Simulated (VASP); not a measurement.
# Ni₃Si: which moments are parallel?

Ni₃Si (space group Pm3̄m, No. 221). Collinear spins, PBE+U in VASP. Arrows show the moments; their direction in space is only a way to draw them. Other atoms are drawn small. Thin lines mark a cell that repeats in the calculation.

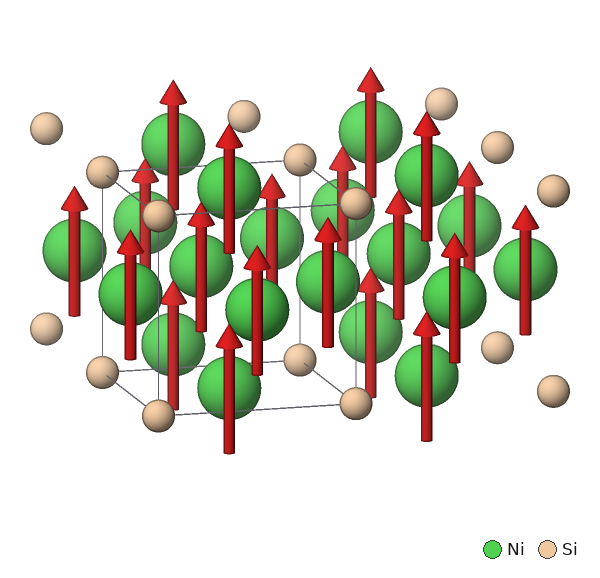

The Ni atoms carry 0.51 μB each, as VASP attributes them to the atoms. All Ni moments point the same way: the order is ferromagnetic. Whether this order is the lowest in energy takes runs of other orders to tell.

Run time: 21 s on 1 MPI rank of Intel Xeon 6975P-C (Granite Rapids), shared host (VASP, SCF, PBE+U, spin-polarised, SiNi3, 4 atoms, k-mesh 5×5×5, cutoff 350 eV).
